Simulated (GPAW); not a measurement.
The S K edge of atom 1 in Na2S (Fm-3m), with 8 Na at 2.83 Å (cubic, site symmetry m-3m), was computed in 2 ways: full core hole (charged cell) and no core hole. Program and functional: GPAW, PBE, Gaussian full width 0.9 eV up to 4 eV, rising linearly to 3.5 eV at 25 eV; cells of 3 and 12 atoms (the run without a hole in the smaller).

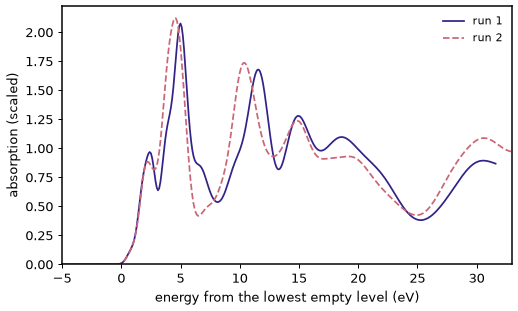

Each run is counted from its own lowest empty level or Fermi level and scaled to a mean of 1 over its first 20 eV.

The database entry behind the starting cell differs from later determinations by our own check (about 0.15 % long), so it need not match the best structure at ambient conditions.

Which run is which?

Run 1: no core hole (area from −2 to 6 eV 5.6, main maxima 2.4 eV (0.97), 5.0 eV (2.08), 11.6 eV (1.68), 14.9 eV (1.28) and 18.6 eV (1.10)). Run 2: full core hole (charged cell) (area from −2 to 6 eV 6.0, main maxima 2.2 eV (0.89), 4.6 eV (2.12), 10.4 eV (1.74) and 14.8 eV (1.24)). With each curve scaled to its own mean, the area from −2 to 6 eV with the hole is 6.0 against 5.6, and the centre of weight from −1 to 20 eV moves by -0.3 eV (first and strongest maxima below 20 eV: 2.4 eV (0.97), 5.0 eV (2.08), 11.6 eV (1.68) and 14.9 eV (1.28) without the hole, 2.2 eV (0.89), 4.6 eV (2.12), 10.4 eV (1.74) and 14.8 eV (1.24) with it); the shape changes all the same, by 25 % r.m.s.

What the underlying runs cost (GPAW, PBE, Na2S, cutoff 500 eV), all on 4 MPI ranks of Intel Xeon 6975P-C (Granite Rapids), shared host:

| run | atoms | k-mesh | spectrum's k-mesh | empty bands | core hole | wall time |
| --- | --- | --- | --- | --- | --- | --- |
| SCF | 3 | 7×7×7 | – | – | – | 5.1 s |
| core-level spectrum | 3 | 7×7×7 | 6×6×6 | 45 | – | 8.9 s |
| core-level spectrum | 12 | 3×3×3 | 4×4×4 | 169 | FCH | 54 s |

[Hosts, paths, dates, database ids (printed as entryN), source tags and the programs' standing remarks are cut or masked in the printed files.]

[Lists of maxima count a maximum above −3 eV only where it reaches 4 % of the highest in the window and stands out from its surroundings by 2 % of it (1.5 % where it reaches 55 %); shoulders and weaker maxima are passed over, and of the rest the first, up to two pre-edge ones and the few strongest are named.]
